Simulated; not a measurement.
# La4Co2Sn5: geometry relaxation (part 1 of 4)

- system: La4Co2Sn5 (C2/m, 11 atoms in the cell)
- method: DFT r2SCAN, scalar-relativistic, plane waves, PAW, spin-polarised

The structure derives from a Materials Project entry. Figures and captions count atoms from 1; the log counts them from 0 in places.

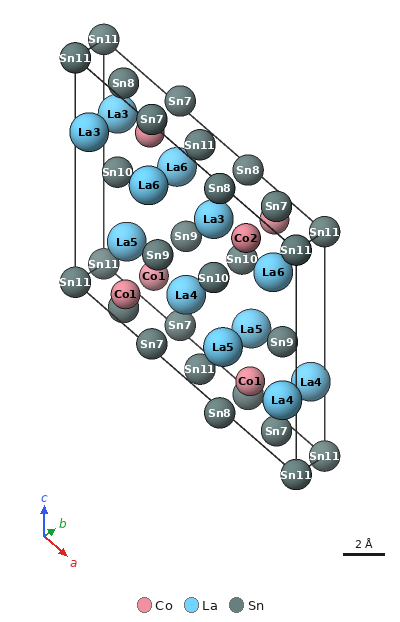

**Figure 1.** The input geometry (spheres-only view of the cell 2 times as large as that of the calculation, set on its symmetry axes, seen slightly off an axis; atoms are numbered from 1 in the order of the input). An atom can appear more than once, as a periodic image.

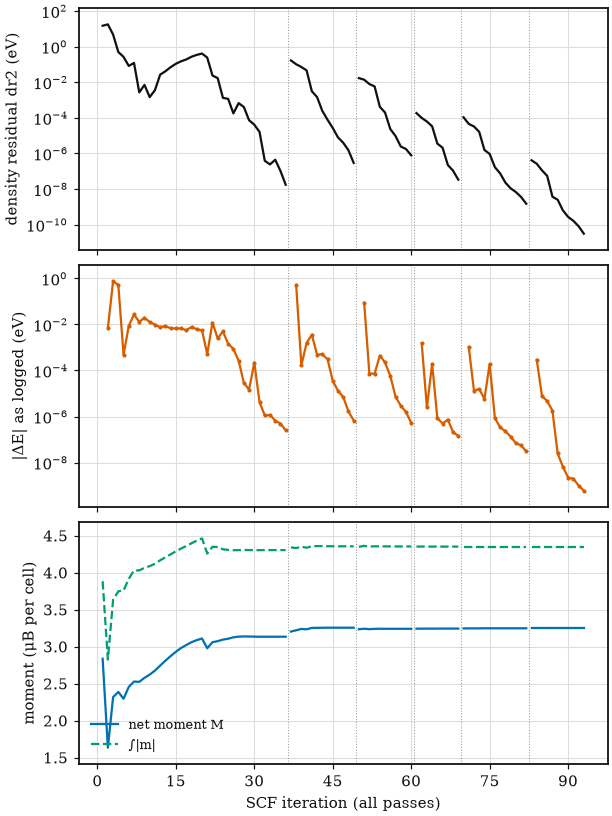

**Figure 2.** Convergence of the self-consistent field: density residual dr2, size of the energy change and magnetic moment against the SCF iteration. The dotted lines part the SCF passes of the relaxation: geometry steps, rejected trials and re-solves on a re-selected basis. The 6 passes take 9 to 36 iterations each, 93 in all. The net moment goes from 2.8 to 3.2 μB per cell, with excursions between 1.6 and 3.3 on the way.

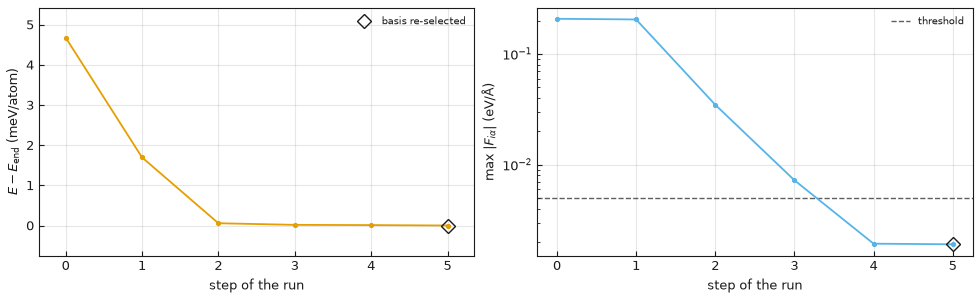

**Figure 3.** Progress of the relaxation, step by step (the first geometry is step 0 here and step 1 in the log).

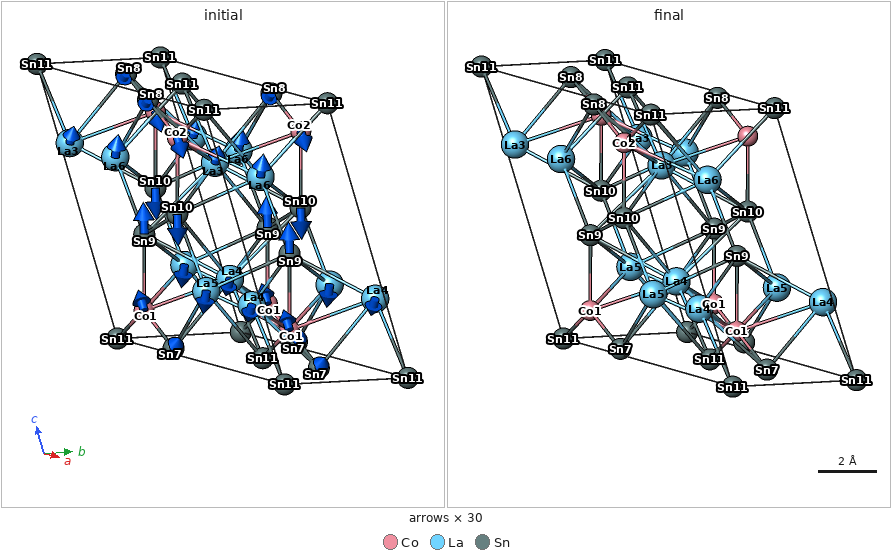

**Figure 4.** Before (left) and after (right) the relaxation, at one scale (ball-and-stick view of the cell 2 times as large as that of the calculation, set on its symmetry axes, seen slightly off an axis). The blue arrows give the displacements (without the part carried along by the change of the cell), magnified 30 times. The largest moves relative to the cell, 0.038 Å, are those of Sn9 and Sn10. By element the largest moves are Sn 0.038 Å, La 0.030 Å, Co 0.028 Å. The drawn cell changes at constant volume: a 14.383 → 14.576 Å (+1.3 %), b 4.658 → 4.670 Å (+0.2 %), c 11.195 → 11.192 Å (0.0 %), β 128.2° → 129.3°. Among the contacts that change: Co1–Sn7 2.741 → 2.809 Å, La5–Sn7 3.641 → 3.587 Å, La5–Sn11 3.447 → 3.400 Å, La3–Sn10 3.429 → 3.467 Å. The space group stays C2/m (No. 12). The energy falls by 4.7 meV per atom in 4 geometry steps. Largest force component: 0.21 eV/Å at the start, 0.0019 eV/Å at the end. The pressure goes from −0.26 to 0.00 GPa. A last SCF at the same geometry on a re-selected plane-wave basis shifts the energy by next to nothing (0.0 meV per atom). (Atoms are counted from 1 in the order of the input.)

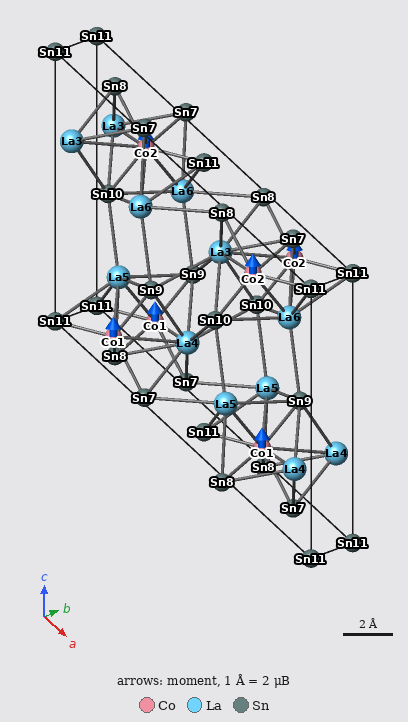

**Figure 5.** Magnetic moments of the sites as blue arrows (ball-and-stick view of the cell 2 times as large as that of the calculation, set on its symmetry axes, seen slightly off an axis; atoms are numbered from 1 in the order of the input); small moments hardly show. The run is collinear, so the axis drawn is arbitrary. Site moments: Co1, Co2 (1.66 μB). They are counted near the atoms and needn't add up to the moment of the cell.

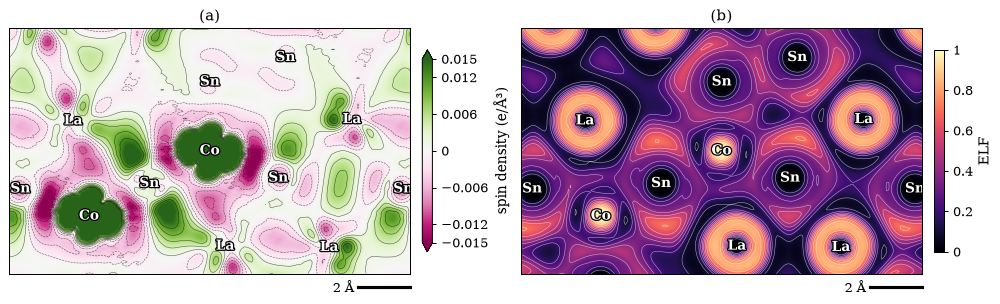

**Figure 6.** (a) magnetisation density (up minus down); (b) electron localisation function on the (010) plane of the conventional cell. Atoms in the plane: Co, La and Sn. Co–Sn (2.63 Å): the ELF is about 0.45 at the midpoint (no localised pair between them). Co–Sn (2.81 Å): the ELF is about 0.40 at the midpoint; no localised pair between them. La–Sn (3.28 Å): the ELF is about 0.15 at the midpoint (no shared electron pair). The strong features right at Co and La lie inside the PAW spheres (semicore, d or f shells) and say nothing about bonding. The cell of the calculation (11 atoms) carries 3.2 μB net. In a PAW calculation such maps are meaningful between the atoms, not at the nuclei.

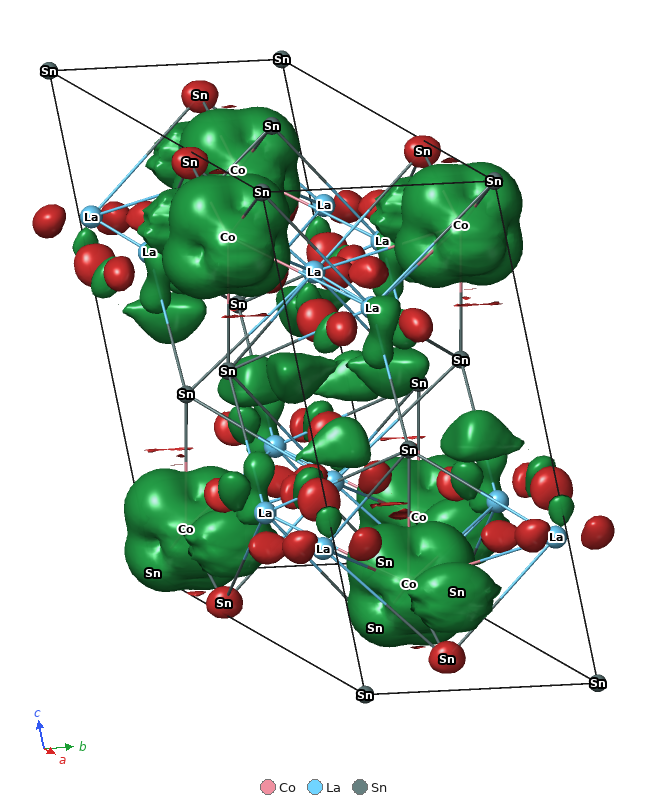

**Figure 7.** Isosurfaces of the magnetisation density (up minus down) at +0.005 (green) and −0.005 e/Å³ (red), seen slightly off an axis. Sticks mark near contacts. The outline is the cell set on symmetry axes. The cell of the calculation (11 atoms) carries 3.2 μB net.

The input that produced these results follows, with the program's output.

### Input
```yaml
crystal:
  lattice:
    - [7.19135853, -2.32912336, 0.0]
    - [7.19135853, 2.32912336, 0.0]
    - [-6.92388686, 0.0, 8.79722499]
  atoms:
    - { symbol: Co, position: [0.227165, 0.227165, 0.14066], spin: 1.74 }
    - { symbol: Co, position: [0.772835, 0.772835, 0.85934], spin: 1.74 }
    - { symbol: La, position: [0.06255, 0.06255, 0.722293] }
    - { symbol: La, position: [0.93745, 0.93745, 0.277707] }
    - { symbol: La, position: [0.6685, 0.6685, 0.284211] }
    - { symbol: La, position: [0.3315, 0.3315, 0.715789] }
    - { symbol: Sn, position: [0.346384, 0.346384, 0.022132] }
    - { symbol: Sn, position: [0.653616, 0.653616, 0.977868] }
    - { symbol: Sn, position: [0.373329, 0.373329, 0.442032] }
    - { symbol: Sn, position: [0.626671, 0.626671, 0.557968] }
    - { symbol: Sn, position: [0.0, 0.0, 0.0] }
basis:
  ecutwfc: 500
kpoints:
  mp_grid: { grid: [8, 8, 4] }
hamiltonian:
  xc: r2scan
scf:
  occupations: { method: gaussian, width: 0.05 }
  lower_state_search: "off"
output:
  forces: true
  stress: true
  eigenvalues: true
  populations: true
  write_density: true
  write_potential: true
  elf: true
  volumetric_format: npy
magnetization:
  spin_polarized: true
relax:
  adjacent_minimum: "off"
  f_tol: 0.005
  max_steps: 80
  cell: { stress_tol: 0.05 }
```

Launch command:
```bash
dft run input.yaml --threads 8 --pin off --max-ram 14336MiB --backend cpu --events-out ev --progress --plain --runs-dir out
```

### The program's output
```
La: projections on atomic orbitals take those of the free atom [Kr 4d10] 4f0 5s2 5p6 5d1 6s2, of charge +0.00 (hamiltonian.pseudopotentials.projection_atoms); the dataset's partial waves leave at most 1.9e-5 of an orbital's norm unspanned inside its sphere
Engine: dft, aarch64-unknown-linux-gnu
Pseudopotentials: kind: paw
Pseudopotential: Co, paw, valence charge 17, recommended cutoff 500 eV (meta_gga), Co.paw
Pseudopotential: La, paw, valence charge 11, recommended cutoff 500 eV (meta_gga), La.paw
Pseudopotential: Sn, paw, valence charge 14, recommended cutoff 500 eV (meta_gga), Sn.paw
Functional definition: r2SCAN
  parameter k0 = 0.174
  parameter k1 = 0.065
  parameter a1 = 4.9479
  exchange = r2scan_x(k0 = k0, k1 = k1, a1 = a1)
  correlation = r2scan_c
Crystal: 11 atoms, lattice volume = 294.699 Å³
Basis set: ecut = 500 eV, 7517 PW (Γ), exchange–correlation on 240×240×360 points (64 copies of the dense FFT grid, shifted against one another)
Bands: 91, of which v1, the nominal top of the filled ones, is band 74 counted from 1 (73 counted from 0)
Symmetry: 4 space group operations
Space group: C2/m (ITA 12), of the structure as read, at distance tolerance 6.7e-5 Å
Magnetic group: BNS 12.58 (UNI 65), of the structure as read, at distance tolerance 6.7e-5 Å
k-points: 78 of 256
Non-local potential: Co, projectors of the file, l = 0: 3, l = 1: 2, l = 2: 3, l = 3: 1
Non-local potential: La, projectors of the file, l = 0: 3, l = 1: 2, l = 2: 2, l = 3: 3
Non-local potential: Sn, projectors of the file, l = 0: 2, l = 1: 2, l = 2: 2, l = 3: 2
PAW form: soft (Blöchl's): semilocal exchange-correlation on the pseudo side does not see the compensation charge
PAW frozen core: Co, regenerated for the run's functional (the file was generated under x = pbe(κ = 0.804, μ = 0.2195149727645171), c = pbe(β = 0.06672455060314922))
PAW frozen core: La, regenerated for the run's functional (the file was generated under x = pbe(κ = 0.804, μ = 0.2195149727645171), c = pbe(β = 0.06672455060314922))
PAW frozen core: Sn, regenerated for the run's functional (the file was generated under x = pbe(κ = 0.804, μ = 0.2195149727645171), c = pbe(β = 0.06672455060314922))
PAW one-centre angular grid: Co, 590 points (default); XC on 160 Gauss nodes
PAW one-centre angular grid: La, 974 points (default); XC on 160 Gauss nodes
PAW one-centre angular grid: Sn, 590 points (default); XC on 249 of its mesh's 2787 points in the sphere
Initial density: superposition of atomic densities (chi_scale 0.1, normalization cell, long waves kept (reshape's long-wave potential 0.13 eV rms))
Starting moments: Σ|m| = 3.48 μB on 2 of 11 sites
Initial wavefunctions: pseudopotential atomic-orbital guess
Functional: x = r2scan, c = r2scan; τ floored in thin density (d = 2e-4 eV/Å³)
```

The r2SCAN cell relaxation behind this (11 atoms in its input) took 13 min on 8 threads of Arm Neoverse V2, with a peak memory of 5.8 GiB. The host was shared, and the program was a development build.
